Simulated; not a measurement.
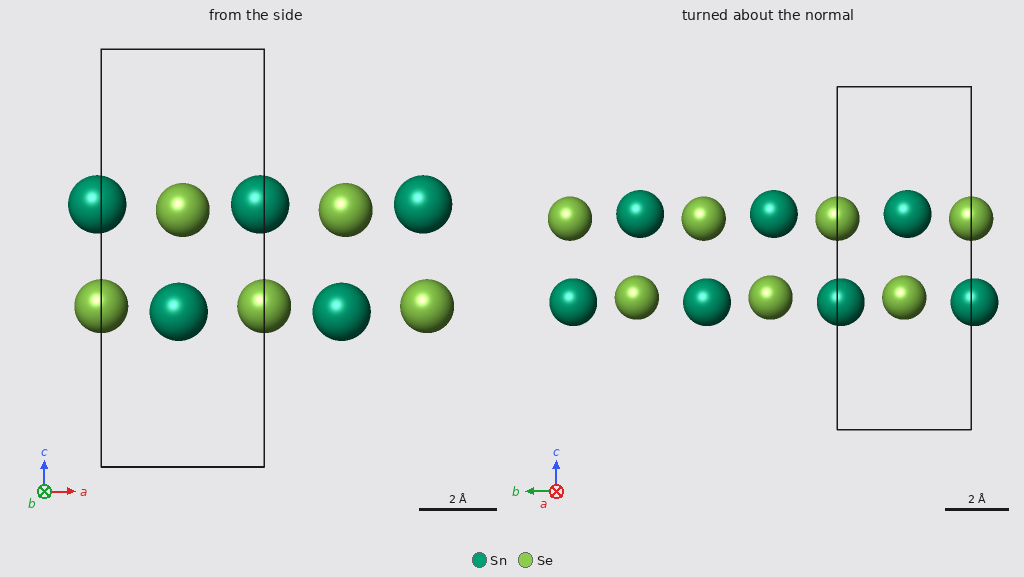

A spheres-only picture of a periodic sheet, seen from the side and turned about the normal. The surface normal points up in side views; the box is the simulation cell. 2×3 cells are drawn in the plane, with atoms at the edges repeated.

The cell holds 2 Sn, 2 Se.

### Which atoms form the outer planes?

The top face ends in Se and Sn, the bottom face in Se and Sn. The two faces are alike.

### How far apart are the outermost atoms along the normal?

About 2.8 Å from the lowest to the highest atom, with about 8 Å of vacuum to the next image.

### Go down through the slab and list the planes.

Two planes: SnSe / SnSe.

Provenance: a structure listed in the Materials Project. The cell was then strained or its atoms displaced on purpose. It was the input of a calculation with the program.

Cost: the r2SCAN single point behind this (4 atoms in its input) needed 37 s on one thread of Intel Xeon Platinum 8488C (Sapphire Rapids), with a peak memory of 0.86 GiB. The host was shared, so the time is rough. The program was a development build.
